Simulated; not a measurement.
# NH₄O (doublet): PBE, r2SCAN, PBE0, B3LYP, CAM-B3LYP over a scan of the distance N1–H4 along a hydrogen transfer, cc-pVDZ, part 2 of 3

Gaussian basis; cc-pVDZ, all electrons in the functionals. The steps go on from the part before.

### Step 12. PBE0, 1.012 Å

Contents of in.yaml:

```yaml
crystal:
  periodic: [false, false, false]
  atoms:
    - {symbol: N, position_ang: [-1.284971, 0.011087, -0.026067]}
    - {symbol: H, position_ang: [-1.582251, 0.978921, -0.026067]}
    - {symbol: H, position_ang: [-1.582250, -0.391211, 0.854193]}
    - {symbol: H, position_ang: [-0.272511, 0.011087, -0.026067]}
    - {symbol: O, position_ang: [1.247029, 0.011087, -0.026067]}
    - {symbol: H, position_ang: [1.498888, -0.928863, -0.026067]}
basis:
  gaussian: {orbitals: cc-pVDZ}
magnetization: {spin_polarized: true, initial_magnetization: 1}
hamiltonian: {xc: {name: PBE0}}
output: {forces: true, orbitals: {seedname: orbitals}}
```

On the command line:

```sh
$ dft run in.yaml --threads 1 --pin off --events-out ev --progress --plain --max-ram 2816MiB --backend cpu
```

Output:

```text
Functional definition: PBE0
  name "PBE0"
  cite "Adamo & Barone, J. Chem. Phys. 110, 6158 (1999) doi:10.1063/1.478522"
  cite "Perdew, Burke & Ernzerhof, Phys. Rev. Lett. 77, 3865 (1996) doi:10.1103/PhysRevLett.77.3865"
  parent pbe
  parameter a = 0.25
  parameter kappa = 0.804
  parameter beta = 0.06672455060314922
  exchange = (1 - a)*pbe_x(kappa = kappa, mu = beta*pi^2/3) + a*exact_x
  correlation = pbe_c(beta = beta)
435 factors; integrals over basis functions are off by at most 1.5e-3 eV
mean field evaluation 1: about -3591.1454 eV, gradient 3.4e1 eV
mean field evaluation 2: about -3588.9093 eV, gradient 3.9e1 eV
mean field evaluation 4: about -3595.4214 eV, gradient 2.7e0 eV
mean field evaluation 8: about -3595.6027 eV, gradient 3.2e-1 eV
mean field evaluation 16: about -3595.6479 eV, gradient 4.1e-1 eV
mean field evaluation 32: about -3595.5727 eV, gradient 5.1e-1 eV
mean field -3595.65347354 eV, -132.1378279311 hartree, gradient 8.4e-6 eV, S^2 0.755060; 2 other end points of the search recorded, 0 dependent functions left out
the calculation of the forces begins
reference -3595.65349102 eV, -132.1378285736 hartree; 10, 9 occupied and 38, 39 virtual orbitals, 435 factors
Total energy: -3595.65349102 eV, -132.1378285736 hartree
Atom 0 at    -1.284971     0.011087    -0.026067 Å, force    -1.553832    -0.552584    -0.375930 eV/Å
Atom 1 at    -1.582251     0.978921    -0.026067 Å, force     0.003495     0.388906     0.181077 eV/Å
Atom 2 at    -1.582250    -0.391211     0.854193 Å, force    -0.146457     0.010137     0.410375 eV/Å
Atom 3 at    -0.272511     0.011087    -0.026067 Å, force     1.188140     0.058814    -0.389773 eV/Å
Atom 4 at     1.247029     0.011087    -0.026067 Å, force     0.570398     0.334667     0.172936 eV/Å
Atom 5 at     1.498888    -0.928863    -0.026067 Å, force    -0.061744    -0.239940     0.001315 eV/Å
Dipole moment:     0.023258    -0.152323     0.249727 e Å
```

Wall time 1.8 s (1 thread of AMD EPYC 7R13, shared host).

From the report: ⟨S²⟩ of the determinant 0.755 (pure doublet: 0.75).

The fields below are evaluated on a grid from the run's orbitals.

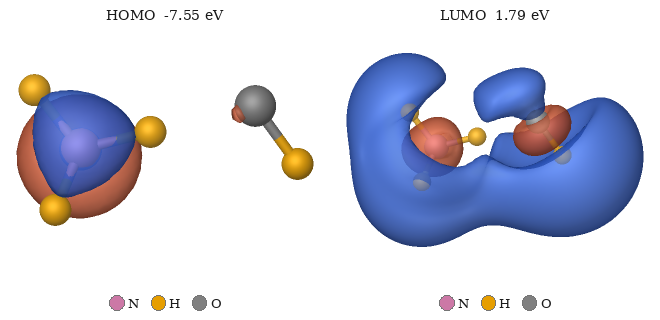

Frontier orbitals at PBE0/cc-pVDZ (alpha spin); each surface holds 70 % of the orbital's density, blue and red mark the sign.

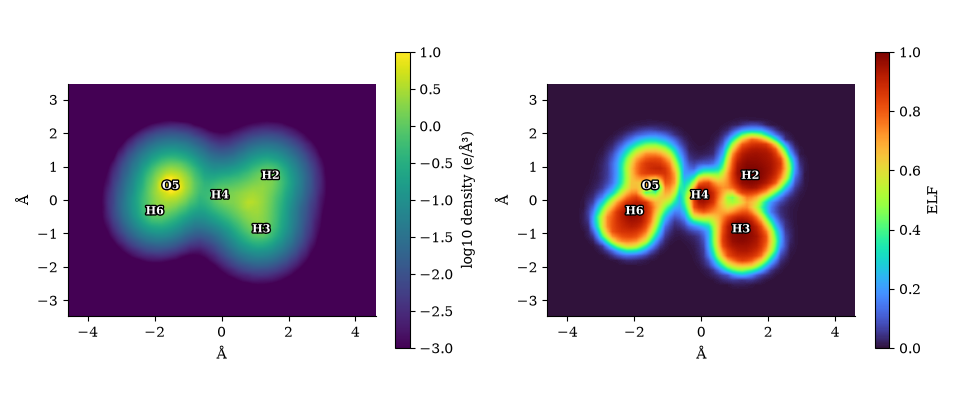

Density (left) and ELF (right) in a plane through or near 5 of the atoms.

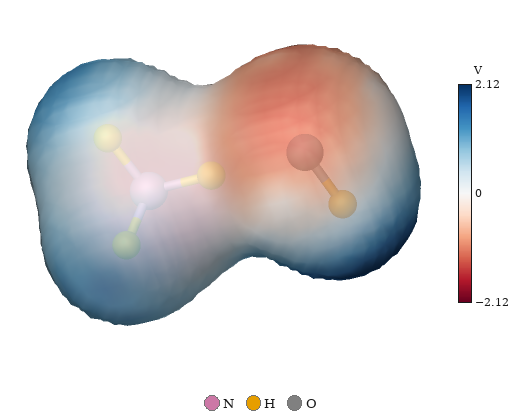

The potential that a unit positive charge feels on the 0.002 e/bohr³ surface, from -1.77 V near N1 to 2.12 V near H6.

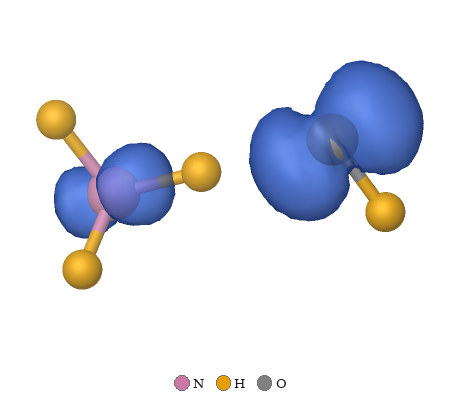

Spin density at ±0.1 e/Å³ (alpha excess blue, beta excess red).

### Step 13. PBE0, 1.088 Å

Contents of in.yaml:

```yaml
crystal:
  periodic: [false, false, false]
  atoms:
    - {symbol: N, position_ang: [-1.287208, 0.011087, -0.026067]}
    - {symbol: H, position_ang: [-1.584488, 0.978921, -0.026067]}
    - {symbol: H, position_ang: [-1.584487, -0.391211, 0.854193]}
    - {symbol: H, position_ang: [-0.199208, 0.011087, -0.026067]}
    - {symbol: O, position_ang: [1.244792, 0.011087, -0.026067]}
    - {symbol: H, position_ang: [1.496651, -0.928863, -0.026067]}
basis:
  gaussian: {orbitals: cc-pVDZ}
magnetization: {spin_polarized: true, initial_magnetization: 1}
hamiltonian: {xc: {name: PBE0}}
output: {orbitals: {seedname: orbitals}}
```

Launched as before.

Output, cut to the lines that bear on the results:

```text
Functional definition: PBE0
  name "PBE0"
  cite "Adamo & Barone, J. Chem. Phys. 110, 6158 (1999) doi:10.1063/1.478522"
  cite "Perdew, Burke & Ernzerhof, Phys. Rev. Lett. 77, 3865 (1996) doi:10.1103/PhysRevLett.77.3865"
  parent pbe
[...]
436 factors; integrals over basis functions are off by at most 1.5e-3 eV
[...]
mean field -3595.66383469 eV, -132.1382086963 hartree, gradient 4.2e-6 eV, S^2 0.757548; 2 other end points of the search recorded, 0 dependent functions left out
reference -3595.66385204 eV, -132.1382093340 hartree; 10, 9 occupied and 38, 39 virtual orbitals, 436 factors
Total energy: -3595.66385204 eV, -132.1382093340 hartree
```

Wall time 1.9 s (1 thread of AMD EPYC 7R13, shared host).

From the report: ⟨S²⟩ of the determinant 0.758 (pure doublet: 0.75).

From 1.012 Å: -1.0 kJ/mol.

Orbitals, density, ELF and potential are computed afterwards from the orbital file.

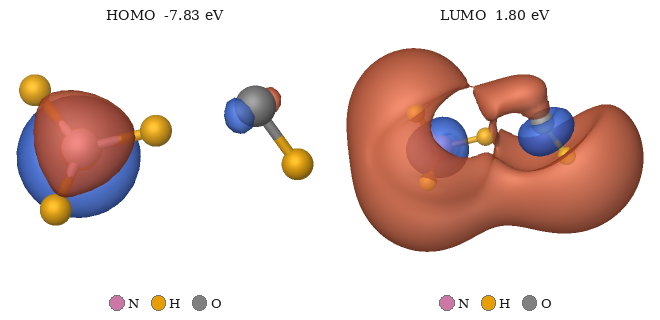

PBE0/cc-pVDZ orbitals (alpha spin) near the gap, drawn at the value that encloses 70 % of each; the two colours are the two signs.

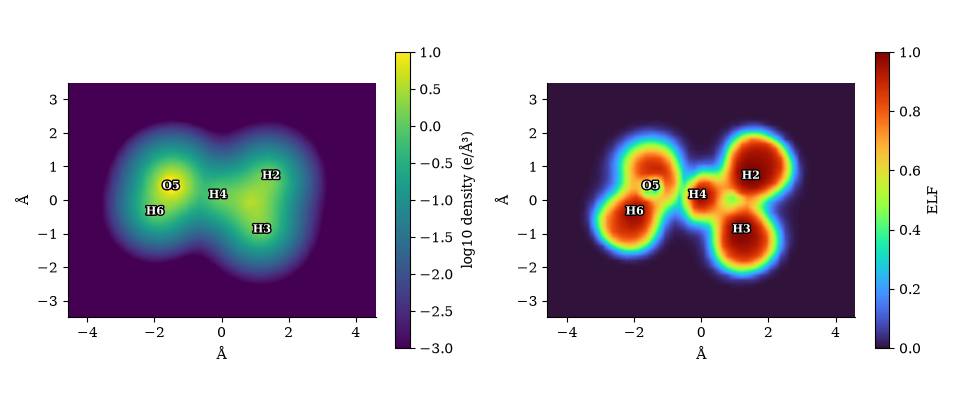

Density (left) and ELF (right) in a plane through or near 5 of the atoms.

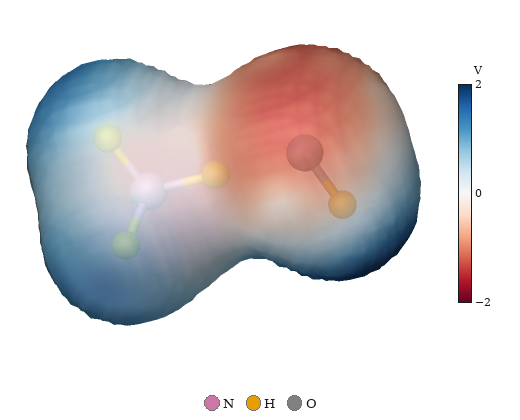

Electrostatic potential on the surface of density 0.002 e/bohr³; red is low, blue high. It runs from -1.64 V near N1 to 2.00 V near H6.

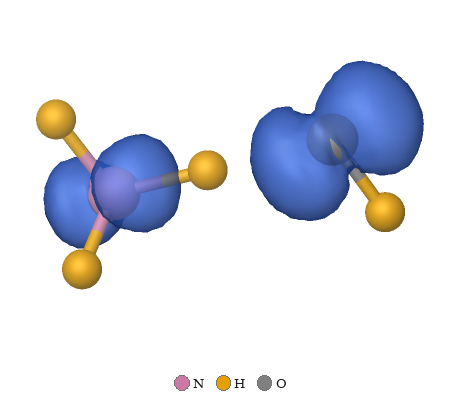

Spin density at ±0.09 e/Å³ (alpha excess blue, beta excess red).

### Step 14. PBE0, 1.239 Å

Contents of in.yaml:

```yaml
crystal:
  periodic: [false, false, false]
  atoms:
    - {symbol: N, position_ang: [-1.291679, 0.011087, -0.026067]}
    - {symbol: H, position_ang: [-1.588959, 0.978921, -0.026067]}
    - {symbol: H, position_ang: [-1.588958, -0.391211, 0.854193]}
    - {symbol: H, position_ang: [-0.052679, 0.011087, -0.026067]}
    - {symbol: O, position_ang: [1.240321, 0.011087, -0.026067]}
    - {symbol: H, position_ang: [1.492180, -0.928863, -0.026067]}
basis:
  gaussian: {orbitals: cc-pVDZ}
magnetization: {spin_polarized: true, initial_magnetization: 1}
hamiltonian: {xc: {name: PBE0}}
output: {forces: true, orbitals: {seedname: orbitals}}
```

The command is unchanged.

Output:

```text
Functional definition: PBE0
  name "PBE0"
  cite "Adamo & Barone, J. Chem. Phys. 110, 6158 (1999) doi:10.1063/1.478522"
  cite "Perdew, Burke & Ernzerhof, Phys. Rev. Lett. 77, 3865 (1996) doi:10.1103/PhysRevLett.77.3865"
  parent pbe
  parameter a = 0.25
  parameter kappa = 0.804
  parameter beta = 0.06672455060314922
  exchange = (1 - a)*pbe_x(kappa = kappa, mu = beta*pi^2/3) + a*exact_x
  correlation = pbe_c(beta = beta)
437 factors; integrals over basis functions are off by at most 1.5e-3 eV
mean field evaluation 1: about -3591.2020 eV, gradient 3.3e1 eV
mean field evaluation 2: about -3587.3509 eV, gradient 4.6e1 eV
mean field evaluation 4: about -3595.3740 eV, gradient 3.4e0 eV
mean field evaluation 8: about -3595.5627 eV, gradient 3.3e-1 eV
mean field evaluation 16: about -3595.5682 eV, gradient 2.4e-2 eV
mean field evaluation 32: about -3595.2816 eV, gradient 3.7e0 eV
mean field -3595.56821434 eV, -132.1346947132 hartree, gradient 1.4e-5 eV, S^2 0.761927; 2 other end points of the search recorded, 0 dependent functions left out
the calculation of the forces begins
reference -3595.56823151 eV, -132.1346953442 hartree; 10, 9 occupied and 38, 39 virtual orbitals, 437 factors
Total energy: -3595.56823151 eV, -132.1346953442 hartree
Atom 0 at    -1.291679     0.011087    -0.026067 Å, force     1.403389    -0.728780    -0.689832 eV/Å
Atom 1 at    -1.588959     0.978921    -0.026067 Å, force    -0.041414     0.632632     0.261679 eV/Å
Atom 2 at    -1.588958    -0.391211     0.854193 Å, force    -0.184202    -0.026917     0.639786 eV/Å
Atom 3 at    -0.052679     0.011087    -0.026067 Å, force     0.075332    -0.151419    -0.492229 eV/Å
Atom 4 at     1.240321     0.011087    -0.026067 Å, force    -0.948686     0.302894     0.259776 eV/Å
Atom 5 at     1.492180    -0.928863    -0.026067 Å, force    -0.304419    -0.028410     0.020821 eV/Å
Dipole moment:    -0.316013    -0.136816     0.252460 e Å
```

Wall time 1.6 s (1 thread of AMD EPYC 7R13, shared host).

From the report: ⟨S²⟩ of the determinant 0.762 (pure doublet: 0.75).

From 1.012 Å: +8.2 kJ/mol.

### Step 15. PBE0, 1.391 Å

Contents of in.yaml:

```yaml
crystal:
  periodic: [false, false, false]
  atoms:
    - {symbol: N, position_ang: [-1.296180, 0.011087, -0.026067]}
    - {symbol: H, position_ang: [-1.593460, 0.978921, -0.026067]}
    - {symbol: H, position_ang: [-1.593460, -0.391211, 0.854193]}
    - {symbol: H, position_ang: [0.094820, 0.011087, -0.026067]}
    - {symbol: O, position_ang: [1.235820, 0.011087, -0.026067]}
    - {symbol: H, position_ang: [1.487678, -0.928863, -0.026067]}
basis:
  gaussian: {orbitals: cc-pVDZ}
magnetization: {spin_polarized: true, initial_magnetization: 1}
hamiltonian: {xc: {name: PBE0}}
output: {forces: true, orbitals: {seedname: orbitals}}
```

Same command.

Output:

```text
Functional definition: PBE0
  name "PBE0"
  cite "Adamo & Barone, J. Chem. Phys. 110, 6158 (1999) doi:10.1063/1.478522"
  cite "Perdew, Burke & Ernzerhof, Phys. Rev. Lett. 77, 3865 (1996) doi:10.1103/PhysRevLett.77.3865"
  parent pbe
  parameter a = 0.25
  parameter kappa = 0.804
  parameter beta = 0.06672455060314922
  exchange = (1 - a)*pbe_x(kappa = kappa, mu = beta*pi^2/3) + a*exact_x
  correlation = pbe_c(beta = beta)
439 factors; integrals over basis functions are off by at most 1.4e-3 eV
mean field evaluation 1: about -3591.3682 eV, gradient 3.4e1 eV
mean field evaluation 2: about -3587.0407 eV, gradient 4.8e1 eV
mean field evaluation 4: about -3595.6212 eV, gradient 1.1e0 eV
mean field evaluation 8: about -3595.7647 eV, gradient 2.1e-1 eV
mean field evaluation 16: about -3595.7677 eV, gradient 2.8e-3 eV
mean field -3595.76774514 eV, -132.1420273349 hartree, gradient 6.7e-5 eV, S^2 0.757195; 2 other end points of the search recorded, 0 dependent functions left out
the calculation of the forces begins
reference -3595.76776235 eV, -132.1420279674 hartree; 10, 9 occupied and 38, 39 virtual orbitals, 439 factors
Total energy: -3595.76776235 eV, -132.1420279674 hartree
Atom 0 at    -1.296180     0.011087    -0.026067 Å, force     0.516982    -0.663748    -0.725317 eV/Å
Atom 1 at    -1.593460     0.978921    -0.026067 Å, force    -0.253724     0.725662     0.250690 eV/Å
Atom 2 at    -1.593460    -0.391211     0.854193 Å, force    -0.348755    -0.066087     0.732453 eV/Å
Atom 3 at     0.094820     0.011087    -0.026067 Å, force     2.265604    -0.365422    -0.557787 eV/Å
Atom 4 at     1.235820     0.011087    -0.026067 Å, force    -1.771003     0.179644     0.293431 eV/Å
Atom 5 at     1.487678    -0.928863    -0.026067 Å, force    -0.409104     0.189951     0.006530 eV/Å
Dipole moment:    -0.518916    -0.130443     0.256321 e Å
```

Run time: 1.3 s. Hardware: 1 thread of AMD EPYC 7R13, shared host.

From the report: ⟨S²⟩ of the determinant 0.757 (pure doublet: 0.75).

From 1.012 Å: -11.0 kJ/mol.

### Step 16. PBE0, 1.542 Å

Contents of in.yaml:

```yaml
crystal:
  periodic: [false, false, false]
  atoms:
    - {symbol: N, position_ang: [-1.300652, 0.011087, -0.026067]}
    - {symbol: H, position_ang: [-1.597932, 0.978921, -0.026067]}
    - {symbol: H, position_ang: [-1.597931, -0.391211, 0.854193]}
    - {symbol: H, position_ang: [0.241348, 0.011087, -0.026067]}
    - {symbol: O, position_ang: [1.231348, 0.011087, -0.026067]}
    - {symbol: H, position_ang: [1.483207, -0.928863, -0.026067]}
basis:
  gaussian: {orbitals: cc-pVDZ}
magnetization: {spin_polarized: true, initial_magnetization: 1}
hamiltonian: {xc: {name: PBE0}}
output: {forces: true, orbitals: {seedname: orbitals}}
```

Launched as before.

Output:

```text
Functional definition: PBE0
  name "PBE0"
  cite "Adamo & Barone, J. Chem. Phys. 110, 6158 (1999) doi:10.1063/1.478522"
  cite "Perdew, Burke & Ernzerhof, Phys. Rev. Lett. 77, 3865 (1996) doi:10.1103/PhysRevLett.77.3865"
  parent pbe
  parameter a = 0.25
  parameter kappa = 0.804
  parameter beta = 0.06672455060314922
  exchange = (1 - a)*pbe_x(kappa = kappa, mu = beta*pi^2/3) + a*exact_x
  correlation = pbe_c(beta = beta)
437 factors; integrals over basis functions are off by at most 1.4e-3 eV
mean field evaluation 1: about -3591.5167 eV, gradient 3.5e1 eV
mean field evaluation 2: about -3588.9769 eV, gradient 4.4e1 eV
mean field evaluation 4: about -3595.8956 eV, gradient 9.7e-1 eV
mean field evaluation 8: about -3596.0408 eV, gradient 1.0e-1 eV
mean field evaluation 16: about -3596.0414 eV, gradient 4.0e-4 eV
mean field -3596.04138040 eV, -132.1520832454 hartree, gradient 3.4e-5 eV, S^2 0.753730; 0 other end points of the search recorded, 0 dependent functions left out
the calculation of the forces begins
reference -3596.04139770 eV, -132.1520838811 hartree; 10, 9 occupied and 38, 39 virtual orbitals, 437 factors
Total energy: -3596.04139770 eV, -132.1520838811 hartree
Atom 0 at    -1.300652     0.011087    -0.026067 Å, force     0.044386    -0.635545    -0.770010 eV/Å
Atom 1 at    -1.597932     0.978921    -0.026067 Å, force    -0.397843     0.748816     0.239485 eV/Å
Atom 2 at    -1.597931    -0.391211     0.854193 Å, force    -0.458483    -0.071374     0.771006 eV/Å
Atom 3 at     0.241348     0.011087    -0.026067 Å, force     0.343829    -0.342433    -0.515039 eV/Å
Atom 4 at     1.231348     0.011087    -0.026067 Å, force     0.819306    -0.088489     0.291118 eV/Å
Atom 5 at     1.483207    -0.928863    -0.026067 Å, force    -0.351196     0.389024    -0.016560 eV/Å
Dipole moment:    -0.546904    -0.133204     0.259420 e Å
```

Wall time 1.1 s (1 thread of AMD EPYC 7R13, shared host).

From the report: ⟨S²⟩ of the determinant 0.754 (pure doublet: 0.75).

From 1.012 Å: -37.4 kJ/mol.

### Step 17. B3LYP, 1.012 Å

Contents of in.yaml:

```yaml
crystal:
  periodic: [false, false, false]
  atoms:
    - {symbol: N, position_ang: [-1.284971, 0.011087, -0.026067]}
    - {symbol: H, position_ang: [-1.582251, 0.978921, -0.026067]}
    - {symbol: H, position_ang: [-1.582250, -0.391211, 0.854193]}
    - {symbol: H, position_ang: [-0.272511, 0.011087, -0.026067]}
    - {symbol: O, position_ang: [1.247029, 0.011087, -0.026067]}
    - {symbol: H, position_ang: [1.498888, -0.928863, -0.026067]}
basis:
  gaussian: {orbitals: cc-pVDZ}
magnetization: {spin_polarized: true, initial_magnetization: 1}
hamiltonian: {xc: {name: B3LYP}}
```

The command is unchanged.

Output, cut to the lines that bear on the results:

```text
Functional definition: B3LYP
  name "B3LYP"
  cite "Stephens, Devlin, Chabalowski & Frisch, J. Phys. Chem. 98, 11623 (1994) doi:10.1021/j100096a001"
  cite "Becke, Phys. Rev. A 38, 3098 (1988) doi:10.1103/PhysRevA.38.3098"
  cite "Lee, Yang & Parr, Phys. Rev. B 37, 785 (1988) doi:10.1103/PhysRevB.37.785"
  cite "Vosko, Wilk & Nusair, Can. J. Phys. 58, 1200 (1980) doi:10.1139/p80-159"
[...]
435 factors; integrals over basis functions are off by at most 1.5e-3 eV
[...]
mean field -3599.71656419 eV, -132.2871437586 hartree, gradient 3.1e-6 eV, S^2 0.754714; 2 other end points of the search recorded, 0 dependent functions left out
reference -3599.71673761 eV, -132.2871501317 hartree; 10, 9 occupied and 38, 39 virtual orbitals, 435 factors
Total energy: -3599.71673761 eV, -132.2871501317 hartree
```

It took 1.7 s on 1 thread of AMD EPYC 7R13, shared host.

From the report: ⟨S²⟩ of the determinant 0.755 (pure doublet: 0.75).

### Step 18. B3LYP, 1.088 Å

Contents of in.yaml:

```yaml
crystal:
  periodic: [false, false, false]
  atoms:
    - {symbol: N, position_ang: [-1.287208, 0.011087, -0.026067]}
    - {symbol: H, position_ang: [-1.584488, 0.978921, -0.026067]}
    - {symbol: H, position_ang: [-1.584487, -0.391211, 0.854193]}
    - {symbol: H, position_ang: [-0.199208, 0.011087, -0.026067]}
    - {symbol: O, position_ang: [1.244792, 0.011087, -0.026067]}
    - {symbol: H, position_ang: [1.496651, -0.928863, -0.026067]}
basis:
  gaussian: {orbitals: cc-pVDZ}
magnetization: {spin_polarized: true, initial_magnetization: 1}
hamiltonian: {xc: {name: B3LYP}}
```

The command is unchanged.

Output, cut to the lines that bear on the results:

```text
Functional definition: B3LYP
  name "B3LYP"
  cite "Stephens, Devlin, Chabalowski & Frisch, J. Phys. Chem. 98, 11623 (1994) doi:10.1021/j100096a001"
  cite "Becke, Phys. Rev. A 38, 3098 (1988) doi:10.1103/PhysRevA.38.3098"
  cite "Lee, Yang & Parr, Phys. Rev. B 37, 785 (1988) doi:10.1103/PhysRevB.37.785"
  cite "Vosko, Wilk & Nusair, Can. J. Phys. 58, 1200 (1980) doi:10.1139/p80-159"
[...]
436 factors; integrals over basis functions are off by at most 1.5e-3 eV
[...]
mean field -3599.74223774 eV, -132.2880872439 hartree, gradient 1.5e-5 eV, S^2 0.756565; 2 other end points of the search recorded, 0 dependent functions left out
reference -3599.74241124 eV, -132.2880936199 hartree; 10, 9 occupied and 38, 39 virtual orbitals, 436 factors
Total energy: -3599.74241124 eV, -132.2880936199 hartree
```

It took 1.5 s on 1 thread of AMD EPYC 7R13, shared host.

From the report: ⟨S²⟩ of the determinant 0.757 (pure doublet: 0.75).

From 1.012 Å: -2.5 kJ/mol.

### Step 19. B3LYP, 1.239 Å

Contents of in.yaml:

```yaml
crystal:
  periodic: [false, false, false]
  atoms:
    - {symbol: N, position_ang: [-1.291679, 0.011087, -0.026067]}
    - {symbol: H, position_ang: [-1.588959, 0.978921, -0.026067]}
    - {symbol: H, position_ang: [-1.588958, -0.391211, 0.854193]}
    - {symbol: H, position_ang: [-0.052679, 0.011087, -0.026067]}
    - {symbol: O, position_ang: [1.240321, 0.011087, -0.026067]}
    - {symbol: H, position_ang: [1.492180, -0.928863, -0.026067]}
basis:
  gaussian: {orbitals: cc-pVDZ}
magnetization: {spin_polarized: true, initial_magnetization: 1}
hamiltonian: {xc: {name: B3LYP}}
```

Same command.

Output, cut to the lines that bear on the results:

```text
Functional definition: B3LYP
  name "B3LYP"
  cite "Stephens, Devlin, Chabalowski & Frisch, J. Phys. Chem. 98, 11623 (1994) doi:10.1021/j100096a001"
  cite "Becke, Phys. Rev. A 38, 3098 (1988) doi:10.1103/PhysRevA.38.3098"
  cite "Lee, Yang & Parr, Phys. Rev. B 37, 785 (1988) doi:10.1103/PhysRevB.37.785"
  cite "Vosko, Wilk & Nusair, Can. J. Phys. 58, 1200 (1980) doi:10.1139/p80-159"
[...]
437 factors; integrals over basis functions are off by at most 1.5e-3 eV
[...]
mean field -3599.65999544 eV, -132.2850648953 hartree, gradient 7.5e-6 eV, S^2 0.759641; 2 other end points of the search recorded, 0 dependent functions left out
reference -3599.66016916 eV, -132.2850712795 hartree; 10, 9 occupied and 38, 39 virtual orbitals, 437 factors
Total energy: -3599.66016916 eV, -132.2850712795 hartree
```

Run time: 1.2 s. Hardware: 1 thread of AMD EPYC 7R13, shared host.

From the report: ⟨S²⟩ of the determinant 0.760 (pure doublet: 0.75).

From 1.012 Å: +5.5 kJ/mol.

### Step 20. B3LYP, 1.391 Å

Contents of in.yaml:

```yaml
crystal:
  periodic: [false, false, false]
  atoms:
    - {symbol: N, position_ang: [-1.296180, 0.011087, -0.026067]}
    - {symbol: H, position_ang: [-1.593460, 0.978921, -0.026067]}
    - {symbol: H, position_ang: [-1.593460, -0.391211, 0.854193]}
    - {symbol: H, position_ang: [0.094820, 0.011087, -0.026067]}
    - {symbol: O, position_ang: [1.235820, 0.011087, -0.026067]}
    - {symbol: H, position_ang: [1.487678, -0.928863, -0.026067]}
basis:
  gaussian: {orbitals: cc-pVDZ}
magnetization: {spin_polarized: true, initial_magnetization: 1}
hamiltonian: {xc: {name: B3LYP}}
```

Same command.

Output, cut to the lines that bear on the results:

```text
Functional definition: B3LYP
  name "B3LYP"
  cite "Stephens, Devlin, Chabalowski & Frisch, J. Phys. Chem. 98, 11623 (1994) doi:10.1021/j100096a001"
  cite "Becke, Phys. Rev. A 38, 3098 (1988) doi:10.1103/PhysRevA.38.3098"
  cite "Lee, Yang & Parr, Phys. Rev. B 37, 785 (1988) doi:10.1103/PhysRevB.37.785"
  cite "Vosko, Wilk & Nusair, Can. J. Phys. 58, 1200 (1980) doi:10.1139/p80-159"
[...]
439 factors; integrals over basis functions are off by at most 1.4e-3 eV
[...]
mean field -3599.82825881 eV, -132.2912484599 hartree, gradient 4.2e-5 eV, S^2 0.756303; 2 other end points of the search recorded, 0 dependent functions left out
reference -3599.82843285 eV, -132.2912548559 hartree; 10, 9 occupied and 38, 39 virtual orbitals, 439 factors
Total energy: -3599.82843285 eV, -132.2912548559 hartree
```

Wall time 1.2 s (1 thread of AMD EPYC 7R13, shared host).

From the report: ⟨S²⟩ of the determinant 0.756 (pure doublet: 0.75).

From 1.012 Å: -10.8 kJ/mol.

(Continued in part 3 of 3.)
